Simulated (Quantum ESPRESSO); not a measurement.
# Bands by layer and vacuum level of bilayer TlF

Aim: the bands that angle-resolved photoemission would see on bilayer TlF, and the vacuum level.

Main program and level: Quantum ESPRESSO 7.5; DFT, PBE, plane waves, ultrasoft GBRV pseudopotentials, scalar-relativistic, in the first sound run; inputs show where later runs differ.

## 1. The starting structure

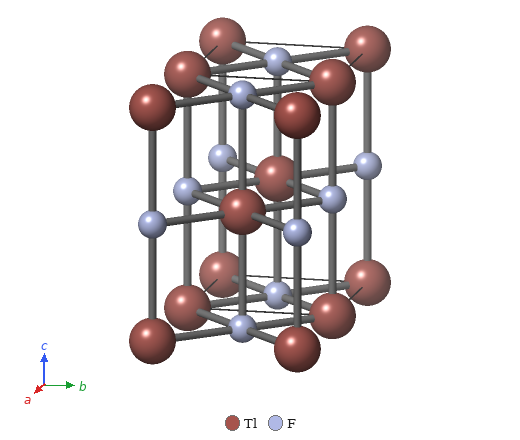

Start, viewed slightly off an axis; thallium brown, fluorine light blue. 2×1×1 cells are drawn. This picture shows the conventional cell, with its axes. Some periodic images of atoms are drawn too.

## 2. The crystal that the slab is cut from

The crystal itself, as given and without relaxation, is the reference for what the surface changes.

Input file scf.in:

```
&control
  calculation = 'scf'
  prefix = 'pes'
  outdir = './tmp'
  pseudo_dir = './pp'
  tprnfor = .true.
  tstress = .true.
/
&system
  ibrav = 0
  nat = 2
  ntyp = 2
  ecutwfc = 40.0
  ecutrho = 200.0
  occupations = 'smearing'
  nbnd = 14
  smearing = 'fd'
  degauss = 0.00147
/
&electrons
  conv_thr = 1.2e-08
  mixing_beta = 0.5
  electron_maxstep = 120
/
ATOMIC_SPECIES
Tl 204.3800 tl_pbe_v1.2.uspp.F.UPF
F 18.9984 f_pbe_v1.4.uspp.F.UPF
CELL_PARAMETERS angstrom
 -1.902000000 1.902000000 3.060000000
 1.902000000 -1.902000000 3.060000000
 1.902000000 1.902000000 -3.060000000
ATOMIC_POSITIONS crystal
Tl 0.000000000 0.000000000 0.000000000
F 0.500000000 0.500000000 0.000000000
K_POINTS automatic
8 8 8 0 0 0
```

Run with:

```
> OMP_NUM_THREADS=1 mpirun -n 4 pw.x -nk 4 -in scf.in > scf.out
```

Log:

```text
Program PWSCF v.7.5 starts

     This program is part of the open-source Quantum ESPRESSO suite
     for quantum simulation of materials; please cite
         "P. Giannozzi et al., J. Phys.:Condens. Matter 21 395502 (2009);
         "P. Giannozzi et al., J. Phys.:Condens. Matter 29 465901 (2017);
         "P. Giannozzi et al., J. Chem. Phys. 152 154105 (2020);
          URL
     in publications or presentations arising from this work. More details at

     Parallel version (MPI & OpenMP), running on       4 processor cores
     Number of MPI processes:                 4
     Threads/MPI process:                     1

     MPI processes distributed on     1 nodes
     29176 MiB available memory on the printing compute node when the environment starts

     Current dimensions of program PWSCF are:
     Max number of different atomic species (ntypx) = 10
     Max number of k-points (npk) =  40000
     Max angular momentum in pseudopotentials (lmaxx) =  4
     Message from routine setup:
     using ibrav=0 with symmetry is DISCOURAGED, use correct ibrav instead

     K-points division:     npool     =       4
     Subspace diagonalization in iterative solution of the eigenvalue problem:
     a serial algorithm will be used

     G-vector sticks info
     --------------------
     sticks:   dense  smooth     PW     G-vecs:    dense   smooth      PW
     Sum         937     751    275                14319    10283    2319

     Using Slab Decomposition

     bravais-lattice index     =            0
     lattice parameter (alat)  =       7.6991  a.u.
     unit-cell volume          =     298.8127 (a.u.)^3
     number of atoms/cell      =            2
     number of atomic types    =            2
     number of electrons       =        20.00
     number of Kohn-Sham states=           14
     kinetic-energy cutoff     =      40.0000  Ry
     charge density cutoff     =     200.0000  Ry
     scf convergence threshold =      1.2E-08
     mixing beta               =       0.5000
     number of iterations used =            8  plain     mixing
     Exchange-correlation=  SLA  PW   PBX  PBC
                           (   1   4   3   4   0   0   0)

     celldm(1)=   7.699053  celldm(2)=   0.000000  celldm(3)=   0.000000
     celldm(4)=   0.000000  celldm(5)=   0.000000  celldm(6)=   0.000000

     crystal axes: (cart. coord. in units of alat)
               a(1) = (  -0.466844   0.466844   0.751074 )
               a(2) = (   0.466844  -0.466844   0.751074 )
               a(3) = (   0.466844   0.466844  -0.751074 )

     reciprocal axes: (cart. coord. in units 2 pi/alat)
               b(1) = ( -0.000000  1.071021  0.665713 )
               b(2) = (  1.071021 -0.000000  0.665713 )
               b(3) = (  1.071021  1.071021  0.000000 )

     PseudoPot. # 1 for Tl read from file:
     ./pp/tl_pbe_v1.2.uspp.F.UPF
     Pseudo is Ultrasoft + core correction, Zval = 13.0
     Generated by new atomic code, or converted to UPF format
     Using radial grid of  899 points,  6 beta functions with:
                l(1) =   0
                l(2) =   0
                l(3) =   1
                l(4) =   1
                l(5) =   2
                l(6) =   2
     Q(r) pseudized with  6 coefficients,  rinner =    1.100   1.100   1.100
                                                       1.100   1.100

     PseudoPot. # 2 for F  read from file:
     ./pp/f_pbe_v1.4.uspp.F.UPF
     Pseudo is Ultrasoft, Zval =  7.0
     Generated by new atomic code, or converted to UPF format
     Using radial grid of  799 points,  4 beta functions with:
                l(1) =   0
                l(2) =   0
                l(3) =   1
                l(4) =   1
     Q(r) pseudized with  8 coefficients,  rinner =    0.950   0.950   0.950

     atomic species   valence    mass     pseudopotential
     Tl               13.00   204.38000     Tl( 1.00)
     F                 7.00    18.99840     F ( 1.00)

     16 Sym. Ops., with inversion, found

   Cartesian axes

     site n.     atom                  positions (alat units)
         1        Tl     tau(   1) = (   0.0000000   0.0000000   0.0000000  )
         2        F      tau(   2) = (   0.0000000   0.0000000   0.7510744  )

     number of k points=    59  Fermi-Dirac smearing, width (Ry)=  0.0015
                       cart. coord. in units 2pi/alat
        k(    1) = (   0.0000000   0.0000000   0.0000000), wk =   0.0039062
        k(    2) = (   0.1338776   0.1338776   0.0000000), wk =   0.0156250
        k(    3) = (   0.2677552   0.2677552   0.0000000), wk =   0.0156250
        k(    4) = (   0.4016328   0.4016328   0.0000000), wk =   0.0156250
        k(    5) = (  -0.5355104  -0.5355104   0.0000000), wk =   0.0078125
        k(    6) = (   0.1338776  -0.0000000   0.0832141), wk =   0.0312500
        k(    7) = (   0.2677552   0.1338776   0.0832141), wk =   0.0625000
        k(    8) = (   0.4016328   0.2677552   0.0832141), wk =   0.0625000
        k(    9) = (   0.5355104   0.4016328   0.0832141), wk =   0.0625000
        k(   10) = (   0.2677552  -0.0000000   0.1664282), wk =   0.0312500
        k(   11) = (   0.4016328   0.1338776   0.1664282), wk =   0.0625000
        k(   12) = (   0.5355104   0.2677552   0.1664282), wk =   0.0625000
        k(   13) = (   0.6693881   0.4016328   0.1664282), wk =   0.0312500
        k(   14) = (   0.1338776  -0.1338776   0.1664282), wk =   0.0312500
        k(   15) = (   0.4016328  -0.0000000   0.2496424), wk =   0.0312500
        k(   16) = (   0.5355104   0.1338776   0.2496424), wk =   0.0625000
[...]
k(   52) = (   0.0000000   0.5355104   0.0000000), wk =   0.0156250
        k(   53) = (   0.1338776   0.6693881   0.0000000), wk =   0.0312500
        k(   54) = (  -0.8032657  -0.2677552   0.0000000), wk =   0.0156250
        k(   55) = (   0.0000000   0.0000000   0.4992847), wk =   0.0078125
        k(   56) = (  -1.0710209  -0.1338776  -0.0832141), wk =   0.0312500
        k(   57) = (   0.0000000   0.8032657   0.0000000), wk =   0.0156250
        k(   58) = (  -0.9371433  -0.1338776   0.0000000), wk =   0.0156250
        k(   59) = (  -1.0710209  -1.0710209  -0.6657130), wk =   0.0039062

     Dense  grid:    14319 G-vectors     FFT dimensions: (  36,  36,  36)

     Smooth grid:    10283 G-vectors     FFT dimensions: (  32,  32,  32)

     Estimated max dynamical RAM per process >      27.77 MB

     Estimated total dynamical RAM >     100.58 MB

     Check: negative core charge=   -0.000008

     Initial potential from superposition of free atoms

     starting charge      19.9951, renormalised to      20.0000

[...]
3.0347   3.2309  13.0202  14.4633  15.3009  17.1027

          k = 0.2678 0.1339 0.0832 (  1277 PWs)   bands (ev):

   -15.5178  -4.0184  -4.0065  -3.9577  -3.9265  -3.8601   0.4714   2.8457
     3.0934   4.0361  11.4525  12.9846  13.9163  16.4594

          k = 0.4016 0.2678 0.0832 (  1283 PWs)   bands (ev):

   -15.4926  -4.0534  -3.9778  -3.9243  -3.8569  -3.8178   0.7732   2.6438
     2.9875   4.4905   9.9952  11.9012  12.8067  15.5812

          k = 0.5355 0.4016 0.0832 (  1280 PWs)   bands (ev):

   -15.4830  -4.0788  -3.9058  -3.8861  -3.8001  -3.7568   1.5174   2.3114
     2.8367   3.8266   9.8685  11.2725  12.3451  15.0803

          k = 0.2678-0.0000 0.1664 (  1281 PWs)   bands (ev):

   -15.5184  -4.0341  -4.0151  -3.9584  -3.9059  -3.8724   0.4385   3.0583
     3.1117   3.9052  10.7220  13.2437  14.5012  16.6589

          k = 0.4016 0.1339 0.1664 (  1275 PWs)   bands (ev):

   -15.4948  -4.0461  -4.0215  -3.9636  -3.8936  -3.8359   0.4814   2.9950
     3.0992   4.7184   9.3452  12.2745  13.2746  16.9091

          k = 0.5355 0.2678 0.1664 (  1272 PWs)   bands (ev):

   -15.4828  -4.0478  -3.9603  -3.9276  -3.8585  -3.7979   0.9235   2.6396
     2.9628   4.6920   9.1415  11.2181  12.4603  16.4939

          k = 0.6694 0.4016 0.1664 (  1279 PWs)   bands (ev):

   -15.4813  -4.0512  -3.9123  -3.9046  -3.8220  -3.7892   1.5277   2.0682
     2.8986   4.3491   9.9375  10.2261  12.2755  16.1896

          k = 0.1339-0.1339 0.1664 (  1274 PWs)   bands (ev):

   -15.5314  -4.0065  -3.9916  -3.9725  -3.9527  -3.8308   0.5636   2.7647
     3.1144   3.6279  11.7312  13.7652  14.2220  17.6223

          k = 0.4016-0.0000 0.2496 (  1282 PWs)   bands (ev):

   -15.4931  -4.0708  -4.0370  -3.9811  -3.8777  -3.8414   0.4001   3.1466
     3.2126   4.8419   8.6489  12.4320  13.8491  16.5634

          k = 0.5355 0.1339 0.2496 (  1282 PWs)   bands (ev):

   -15.4826  -4.0605  -4.0256  -3.9789  -3.8759  -3.8124   0.5334   3.0564
     3.1111   5.2967   8.0509  11.9177  12.9317  17.2595

          k = 0.6694 0.2678 0.2496 (  1281 PWs)   bands (ev):

[...]
k = 0.1339-0.2678 0.2496 (  1272 PWs)   bands (ev):

[...]
k =-0.5355 0.0000-0.3329 (  1280 PWs)   bands (ev):

[...]
k =-0.4016 0.1339-0.3329 (  1275 PWs)   bands (ev):

[...]
k =-0.2678 0.2678-0.3329 (  1277 PWs)   bands (ev):

[...]
k = 0.2678 0.2678 0.1664 (  1280 PWs)   bands (ev):

[...]
k = 0.4016 0.4016 0.1664 (  1281 PWs)   bands (ev):

[...]
k = 0.5355 0.5355 0.1664 (  1274 PWs)   bands (ev):

[...]
k = 0.0000 0.0000 0.1664 (  1279 PWs)   bands (ev):

[...]
k = 0.0000-0.1339 0.2496 (  1275 PWs)   bands (ev):

[...]
k = 0.0000-0.2678 0.3329 (  1275 PWs)   bands (ev):

[...]
k = 0.1339-0.1339 0.3329 (  1270 PWs)   bands (ev):

[...]
k =-1.0710-0.4016-0.2496 (  1273 PWs)   bands (ev):

[...]
k =-0.9371-0.2678-0.2496 (  1273 PWs)   bands (ev):

[...]
k = 0.0000 0.5355-0.1664 (  1287 PWs)   bands (ev):

[...]
k =-0.9371-0.4016-0.1664 (  1280 PWs)   bands (ev):

[...]
k =-0.8033-0.2678-0.1664 (  1272 PWs)   bands (ev):

[...]
k = 0.0000 0.4016-0.0832 (  1283 PWs)   bands (ev):

[...]
k = 0.1339 0.5355-0.0832 (  1273 PWs)   bands (ev):

[...]
k =-0.8033-0.4016-0.0832 (  1266 PWs)   bands (ev):

[...]
k = 0.1339 0.4016 0.0000 (  1277 PWs)   bands (ev):

[...]
k = 0.2678 0.5355 0.0000 (  1275 PWs)   bands (ev):

[...]
k =-0.6694-0.4016 0.0000 (  1268 PWs)   bands (ev):

[...]
k = 0.5355 0.5355 0.3329 (  1276 PWs)   bands (ev):

[...]
k = 0.0000 0.0000 0.3329 (  1260 PWs)   bands (ev):

[...]
k = 0.0000-0.1339 0.4161 (  1274 PWs)   bands (ev):

[...]
k =-1.0710-0.2678-0.1664 (  1275 PWs)   bands (ev):

[...]
k =-0.9371-0.1339-0.1664 (  1273 PWs)   bands (ev):

[...]
k = 0.0000 0.6694-0.0832 (  1280 PWs)   bands (ev):

[...]
k =-0.9371-0.2678-0.0832 (  1278 PWs)   bands (ev):

[...]
k = 0.0000 0.5355 0.0000 (  1273 PWs)   bands (ev):

   -15.4841  -4.0687  -4.0140  -3.9627  -3.9074  -3.8332   0.5027   2.8335
[...]
k = 0.1339 0.6694 0.0000 (  1272 PWs)   bands (ev):

   -15.4818  -4.0266  -3.9936  -3.9150  -3.8769  -3.8564   0.9123   2.6226
[...]
k =-0.8033-0.2678 0.0000 (  1282 PWs)   bands (ev):

   -15.4842  -3.9868  -3.9516  -3.9299  -3.8598  -3.8495   1.4536   2.3029
[...]
k = 0.0000 0.0000 0.4993 (  1280 PWs)   bands (ev):

   -15.5141  -4.0828  -3.9420  -3.8674  -3.8674  -3.7706   1.4467   2.6728
     2.6728   3.2635   8.9784  13.5186  13.5186  15.3598

          k =-1.0710-0.1339-0.0832 (  1283 PWs)   bands (ev):

   -15.5044  -4.0706  -3.9349  -3.8707  -3.8566  -3.7939   1.6132   2.3462
     2.7311   3.5782   8.8296  12.1724  13.3642  16.1781

          k = 0.0000 0.8033 0.0000 (  1273 PWs)   bands (ev):

   -15.4915  -4.0506  -3.9197  -3.9117  -3.8628  -3.8624   1.2451   2.3345
     2.9315   4.4471   9.0493  10.4030  13.3284  17.2504

          k =-0.9371-0.1339 0.0000 (  1286 PWs)   bands (ev):

   -15.4988  -4.0481  -3.9377  -3.8910  -3.8500  -3.8106   1.7406   2.1979
     2.5519   3.9686   8.8763  12.0077  12.3816  17.1214

          k =-1.0710-1.0710-0.6657 (  1276 PWs)   bands (ev):

   -15.5081  -4.0918  -3.9245  -3.8461  -3.8461  -3.7640   2.0468   2.6381
     2.6381   2.6413   8.7058  13.3270  13.3270  15.1827

     the Fermi energy is     6.3350 ev

!    total energy              =    -193.66879891 Ry
     estimated scf accuracy    <          8.1E-10 Ry
     smearing contrib. (-TS)   =       0.00000000 Ry
     internal energy E=F+TS    =    -193.66879891 Ry

     The total energy is F=E-TS. E is the sum of the following terms:
     one-electron contribution =     -50.03482143 Ry
     hartree contribution      =      40.11594686 Ry
     xc contribution           =     -71.44365996 Ry
     ewald contribution        =    -112.30626438 Ry

     convergence has been achieved in  10 iterations

     negative rho (up, down):  4.778E-02 0.000E+00

     Forces acting on atoms (cartesian axes, Ry/au):

     atom    1 type  1   force =    -0.00000000    0.00000000   -0.00000000
     atom    2 type  2   force =     0.00000000    0.00000000    0.00000000

     Total force =     0.000000     Total SCF correction =     0.000000

     Computing stress (Cartesian axis) and pressure

     negative rho (up, down):  4.778E-02 0.000E+00
          total   stress  (Ry/bohr**3)                   (kbar)     P=       12.08
   0.00018118   0.00000000   0.00000000           26.65        0.00        0.00
   0.00000000   0.00018118   0.00000000            0.00       26.65        0.00
   0.00000000   0.00000000  -0.00011604            0.00        0.00      -17.07

     XML data file, charge density, pseudopotentials, collected wavefunctions

     Called by init_run:

     Called by electrons:

     Called by c_bands:

     Called by *egterg:

     Called by h_psi:
                                        0.00s GPU  (     634 calls)

     General routines

     Parallel routines

=------------------------------------------------------------------------------=
   JOB DONE.
=------------------------------------------------------------------------------=
```

The job ended after 4 s (4 MPI ranks of Intel Xeon 6975P-C (Granite Rapids), shared host).

This step gave:

```
free energy       : -2634.9982 eV
Fermi energy      : 6.335 eV
pressure          : 1.208 GPa
gap on the k-mesh : 2.050 eV
```

At this level the gap is 2.05 eV on the k-mesh of the self-consistent run, which can miss the band edges.

(Continued in part 2 of 10.)

[Logs are printed without paths, hosts, clocks, repeated set-up lines and the standing remarks that a program may print on its own settings, such as how far it seeks lower states.]

[Hosts, paths, dates, database ids (printed as entryN), source tags and the programs' standing remarks are cut or masked in the printed files.]

[Maps of the electrostatic potential energy from the unnamed code leave out the sawtooth potential of an applied field or a dipole correction, so their vacuum need not be flat; work functions include it.]
